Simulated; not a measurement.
# CH2B (quartet): correlated methods under varied settings at scale of all distances = 0.897

What do other methods and options give for CH2B (quartet) at this geometry, and how long do they take?

Computed with an electronic-structure code, Gaussian basis. Level: the settings change from run to run.

15 further runs of the same task are left out: 13 that didn't finish, 2 set aside as unsound or not needed. Runs told in other sessions of the task aren't counted.

## 1. What is computed

The geometry derives from a PBE0/def2-TZVP stationary point (not a proven minimum). All distances are scaled together.

4 atoms, charge 0, spin multiplicity 4.

Atoms are counted from 1 here; the program's logs count them from 0.

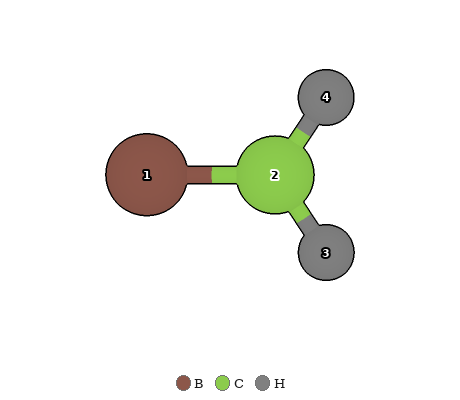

The geometry (boron brown, carbon green, hydrogen grey); atoms are numbered from 1 in the order of the file.

## 2. CCSDT on UHF/STO-3G

Input file in.yaml:

```yaml
crystal:
  periodic: [false, false, false]
  atoms:
    - {symbol: B, position_ang: [0.000000, 0.000000, 0.806253]}
    - {symbol: C, position_ang: [0.000000, 0.000000, -0.544096]}
    - {symbol: H, position_ang: [0.000000, -0.818695, -1.082120]}
    - {symbol: H, position_ang: [0.000000, 0.818695, -1.082120]}
basis:
  gaussian: {orbitals: STO-3G}
magnetization: {spin_polarized: true, initial_magnetization: 3}
correlation: {method: ccsdt, electrons: all}
accuracy: high
```

The run is started by

```console
$ dft run in.yaml --threads 1 --pin off --events-out ev --progress --plain --max-ram 2393MiB
```

What it wrote, shortened:

```text
Functional definition: HF
  name "HF"
  cite "Fock, Z. Phys. 61, 126 (1930) doi:10.1007/BF01340294"
  parent pbe
[...]
189 factors; integrals over basis functions are off by at most 2.0e-8 eV
[...]
mean field -1705.39115342 eV, -62.6719689325 hartree, gradient 1.6e-8 eV, S^2 3.751819; 1 other end points of the search recorded, 0 dependent functions left out
determinant -1705.39115342 eV, -62.6719689325 hartree, with singles and doubles -1707.04106796 eV, -62.7326021734 hartree
determinant -1703.41431660 eV, -62.5993215194 hartree, with singles and doubles -1704.87601310 eV, -62.6530378749 hartree
reference -1705.39115342 eV, -62.6719689325 hartree; 8, 5 occupied and 4, 7 virtual orbitals, 189 factors
second order -1.17420462 eV of doubles, -0.00000000 eV of singles
cycle   1  -1.47181915 eV  change   -3.0e-1 eV  update   4.3e-2
[...]
cycle  19  -1.66536219 eV  change   2.5e-10 eV  update  7.9e-10
Total energy: -1707.05651561 eV, -62.7331698641 hartree
```

It took 1.7 s on 1 thread of Arm Neoverse V1, shared host.

From the report: ⟨S²⟩ of the determinant 3.752 (pure quartet: 3.75); correlation -1.6654 eV; T1 0.008; largest double amplitude 0.05.

## 3. HF (ROHF)/6-31G

Changes to in.yaml since step 2:

```diff
@@ -8,5 +8,5 @@
 basis:
-  gaussian: {orbitals: STO-3G}
-magnetization: {spin_polarized: true, initial_magnetization: 3}
-correlation: {method: ccsdt, electrons: all}
-accuracy: high
+  gaussian: {orbitals: 6-31G, fitting: {mean_field: def2-universal-jkfit}}
+magnetization: {spin_polarized: false, initial_magnetization: 3}
+hamiltonian: {xc: hf}
+output: {forces: true, orbitals: {seedname: orbitals}}
```

Same command.

What it wrote, shortened:

```text
Functional definition: HF
  name "HF"
  cite "Fock, Z. Phys. 61, 126 (1930) doi:10.1007/BF01340294"
  parent pbe
[...]
186 factors; integrals over basis functions are off by at most 2.3e-2 eV
[...]
mean field -1727.45938620 eV, -63.4829615289 hartree, gradient 1.4e-5 eV, S^2 3.750000; 0 other end points of the search recorded, 0 dependent functions left out
[...]
reference -1727.45938620 eV, -63.4829615289 hartree; 8, 5 occupied and 14, 17 virtual orbitals, 186 factors
Total energy: -1727.45938620 eV, -63.4829615289 hartree
Atom 0 at     0.000000     0.000000     0.806253 Å, force    -0.000000     0.000000     8.617123 eV/Å
Atom 1 at     0.000000     0.000000    -0.544096 Å, force     0.000000    -0.000000    -2.787772 eV/Å
Atom 2 at     0.000000    -0.818695    -1.082120 Å, force    -0.000000    -4.223129    -2.914675 eV/Å
Atom 3 at     0.000000     0.818695    -1.082120 Å, force     0.000000     4.223129    -2.914675 eV/Å
Dipole moment:     0.000000    -0.000000    -0.314194 e Å
```

Wall time 0.09 s (1 thread of Arm Neoverse V1, shared host).

## 4. CCSDT(Q) on ROHF/6-31G

Changes to in.yaml since step 3:

```diff
@@ -8,5 +8,5 @@
 basis:
-  gaussian: {orbitals: 6-31G, fitting: {mean_field: def2-universal-jkfit}}
+  gaussian: {orbitals: 6-31G, point_charges: [{charge: -0.50, position_ang: [2.572, 0.363, 0.434]}]}
 magnetization: {spin_polarized: false, initial_magnetization: 3}
-hamiltonian: {xc: hf}
-output: {forces: true, orbitals: {seedname: orbitals}}
+correlation: {method: ccsdt_q, electrons: valence}
+accuracy: high
```

Same command.

What it wrote, shortened:

```text
Functional definition: HF
  name "HF"
  cite "Fock, Z. Phys. 61, 126 (1930) doi:10.1007/BF01340294"
  parent pbe
[...]
536 factors; integrals over basis functions are off by at most 3.1e-9 eV
[...]
mean field -1727.59553557 eV, -63.4879649260 hartree, gradient 4.8e-8 eV, S^2 3.750000; 1 other end points of the search recorded, 0 dependent functions left out
determinant -1727.59553557 eV, -63.4879649260 hartree, with singles and doubles -1730.41513541 eV, -63.5915833087 hartree
determinant -1725.64607633 eV, -63.4163236202 hartree, with singles and doubles -1728.36742881 eV, -63.5163314794 hartree
2 core orbitals not correlated: weight in the atoms' cores, before any rotation towards them, 1.000 or more for the frozen orbitals, at most 0.000 for the correlated occupied ones
reference -1727.59553557 eV, -63.4879649260 hartree; 6, 3 occupied and 14, 17 virtual orbitals, 536 factors
second order -2.28937011 eV of doubles, -0.02174375 eV of singles
cycle   1  -2.66750668 eV  change   -3.6e-1 eV  update   4.5e-2
[...]
cycle  24  -2.87440198 eV  change   9.5e-10 eV  update  9.4e-10
perturbative correction -0.00219166 eV, -0.0000805420 hartree
Total energy: -1730.47212921 eV, -63.5936777922 hartree
```

Run time: 2.7 s. Hardware: 1 thread of Arm Neoverse V1, shared host.

From the report: correlation -2.8766 eV; T1 0.012; largest double amplitude 0.03.

## 5. CCSD on UHF/cc-pVDZ

Input file in.yaml:

```yaml
crystal:
  periodic: [false, false, false]
  atoms:
    - {symbol: B, position_ang: [0.000000, 0.000000, 0.806253]}
    - {symbol: C, position_ang: [0.000000, 0.000000, -0.544096]}
    - {symbol: H, position_ang: [0.000000, -0.818695, -1.082120]}
    - {symbol: H, position_ang: [0.000000, 0.818695, -1.082120]}
basis:
  gaussian: {orbitals: cc-pVDZ}
magnetization: {spin_polarized: true, initial_magnetization: 3}
correlation: {method: ccsd, electrons: outside_noble_gas}
accuracy: high
```

Same command.

What it wrote, shortened:

```text
Functional definition: HF
  name "HF"
  cite "Fock, Z. Phys. 61, 126 (1930) doi:10.1007/BF01340294"
  parent pbe
[...]
822 factors; integrals over basis functions are off by at most 3.1e-9 eV
[...]
mean field -1728.14540790 eV, -63.5081723612 hartree, gradient 5.0e-8 eV, S^2 3.753253; 1 other end points of the search recorded, 0 dependent functions left out
determinant -1728.14540790 eV, -63.5081723612 hartree, with singles and doubles -1732.76160097 eV, -63.6778143278 hartree
determinant -1726.43906906 eV, -63.4454655655 hartree, with singles and doubles -1730.93233568 eV, -63.6105900681 hartree
2 core orbitals not correlated: weight in the atoms' cores, before any rotation towards them, 1.000 or more for the frozen orbitals, at most 0.000 for the correlated occupied ones
reference -1728.14540790 eV, -63.5081723612 hartree; 6, 3 occupied and 30, 33 virtual orbitals, 822 factors
second order -3.93777400 eV of doubles, -0.00000000 eV of singles
cycle   1  -4.61622333 eV  change   -3.0e-5 eV  update   2.4e-4
[...]
cycle  15  -4.61626420 eV  change  -1.9e-11 eV  update  3.4e-10
Total energy: -1732.76167210 eV, -63.6778169415 hartree
```

Run time: 1.5 s. Hardware: 1 thread of Arm Neoverse V1, shared host.

From the report: ⟨S²⟩ of the determinant 3.753 (pure quartet: 3.75); correlation -4.6163 eV; T1 0.013; largest double amplitude 0.03.

## 6. BCCD/6-31G

Changes to in.yaml since step 5:

```diff
@@ -8,5 +8,7 @@
 basis:
-  gaussian: {orbitals: cc-pVDZ}
+  gaussian: {orbitals: 6-31G}
 magnetization: {spin_polarized: true, initial_magnetization: 3}
-correlation: {method: ccsd, electrons: outside_noble_gas}
+hamiltonian: {xc: {name: B3LYP}}
+correlation: {method: bccd, electrons: outside_noble_gas, diis_vectors: 4}
 accuracy: high
+output: {forces: true}
```

Same command.

What it wrote, shortened:

```text
Functional definition: B3LYP
  name "B3LYP"
  cite "Stephens, Devlin, Chabalowski & Frisch, J. Phys. Chem. 98, 11623 (1994) doi:10.1021/j100096a001"
  cite "Becke, Phys. Rev. A 38, 3098 (1988) doi:10.1103/PhysRevA.38.3098"
  cite "Lee, Yang & Parr, Phys. Rev. B 37, 785 (1988) doi:10.1103/PhysRevB.37.785"
  cite "Vosko, Wilk & Nusair, Can. J. Phys. 58, 1200 (1980) doi:10.1139/p80-159"
[...]
536 factors; integrals over basis functions are off by at most 3.1e-9 eV
[...]
mean field -1737.96949134 eV, -63.8692007687 hartree, gradient 1.8e-8 eV, S^2 3.750716; 0 other end points of the search recorded, 0 dependent functions left out
2 core orbitals not correlated: weight in the atoms' cores, before any rotation towards them, 1.000 or more for the frozen orbitals, at most 0.000 for the correlated occupied ones
reference -1727.34592222 eV, -63.4787918045 hartree; 6, 3 occupied and 14, 17 virtual orbitals, 536 factors
second order -2.36676961 eV of doubles, -0.07813699 eV of singles
cycle   1  -2.77267508 eV  change   -3.3e-1 eV  update   3.8e-2
[...]
cycle  21  -2.90406276 eV  change  -2.9e-10 eV  update  6.0e-10
[...]
Total energy: -1730.24998498 eV, -63.5855141426 hartree
Atom 0 at     0.000000     0.000000     0.806253 Å, force    -0.000000     0.000000     9.165263 eV/Å
Atom 1 at     0.000000     0.000000    -0.544096 Å, force     0.000000    -0.000000    -2.505985 eV/Å
Atom 2 at     0.000000    -0.818695    -1.082120 Å, force     0.000000    -4.824355    -3.329639 eV/Å
Atom 3 at     0.000000     0.818695    -1.082120 Å, force    -0.000000     4.824355    -3.329639 eV/Å
Dipole moment:    -0.000000    -0.000000    -0.341959 e Å
```

It took 3.8 s on 1 thread of Arm Neoverse V1, shared host.

From the report: ⟨S²⟩ of the determinant 3.751 (pure quartet: 3.75); correlation -2.9041 eV; largest double amplitude 0.04.

## 7. CCSDT on ROHF/def2-mTZVP

Input file in.yaml:

```yaml
crystal:
  periodic: [false, false, false]
  atoms:
    - {symbol: B, position_ang: [0.000000, 0.000000, 0.806253]}
    - {symbol: C, position_ang: [0.000000, 0.000000, -0.544096]}
    - {symbol: H, position_ang: [0.000000, -0.818695, -1.082120]}
    - {symbol: H, position_ang: [0.000000, 0.818695, -1.082120]}
basis:
  gaussian: {orbitals: def2-mTZVP, point_charges: [{charge: -1.00, position_ang: [2.926, -0.865, 0.708]}]}
magnetization: {spin_polarized: false, initial_magnetization: 3}
correlation: {method: ccsdt, electrons: outside_noble_gas}
scf: {lower_state_search: full}
```

Launched as before.

What it wrote, shortened:

```text
Functional definition: HF
  name "HF"
  cite "Fock, Z. Phys. 61, 126 (1930) doi:10.1007/BF01340294"
  parent pbe
[...]
759 factors; integrals over basis functions are off by at most 2.1e-7 eV
[...]
mean field -1728.73928575 eV, -63.5299969696 hartree, gradient 3.6e-6 eV, S^2 3.750000; 6 other end points of the search recorded, 0 dependent functions left out
determinant -1728.73928575 eV, -63.5299969696 hartree, with singles and doubles -1733.27773889 eV, -63.6967820464 hartree
determinant -1726.78489499 eV, -63.4581744340 hartree, with singles and doubles -1731.28392896 eV, -63.6235108830 hartree
2 core orbitals not correlated: weight in the atoms' cores, before any rotation towards them, 1.000 or more for the frozen orbitals, at most 0.000 for the correlated occupied ones
reference -1728.73928575 eV, -63.5299969696 hartree; 6, 3 occupied and 36, 39 virtual orbitals, 759 factors
second order -3.91181349 eV of doubles, -0.04324624 eV of singles
cycle   1  -4.38916445 eV  change   -4.3e-1 eV  update   5.1e-2
[...]
cycle  16  -4.68302301 eV  change   -3.5e-7 eV  update   6.0e-7
Total energy: -1733.42230876 eV, -63.7020948911 hartree
```

Wall time 21 s (1 thread of Arm Neoverse V1, shared host); peak memory 0.26 GiB.

From the report: correlation -4.6830 eV; T1 0.015; largest double amplitude 0.03.

## 8. The runs in one table

Where basis and cores are those of an earlier FCI/6-31G run (-1730.3398 eV), and the records show the same count of frozen orbitals and kind of state, the miss against it is given; a blank cell means that this couldn't be shown.

```csv
level,correlated,functions,energy (eV),from FCI (meV),time
CCSDT on UHF/STO-3G,all,12,-1707.0565,,1.7 s
HF (ROHF)/6-31G,,22,-1727.4594,2880.4,0.09 s
CCSDT(Q) on ROHF/6-31G (beside a point charge),valence,22,-1730.4721,,2.7 s
CCSD on UHF/cc-pVDZ,outside noble gas,38,-1732.7617,,1.5 s
BCCD/6-31G (on B3LYP orbitals),outside noble gas,22,-1730.2500,89.8,3.8 s
CCSDT on ROHF/def2-mTZVP (beside a point charge),outside noble gas,44,-1733.4223,,21 s
```

## 9. Outcome

| quantity | value |
| --- | --- |
| runs | 6 |
| quickest | HF (ROHF)/6-31G, 0.09 s |
| slowest | CCSDT on ROHF/def2-mTZVP (beside a point charge), 21 s |

Total energies in different bases, with other cores or another treatment of relativity can't be set against each other. CCSDT on ROHF/def2-mTZVP (beside a point charge) took 233 times as long as HF (ROHF)/6-31G; the jobs differ in more than the method. Hartree-Fock, CASSCF and CASCI lack dynamic correlation by design. Cores frozen from Kohn-Sham orbitals shift the total energy.
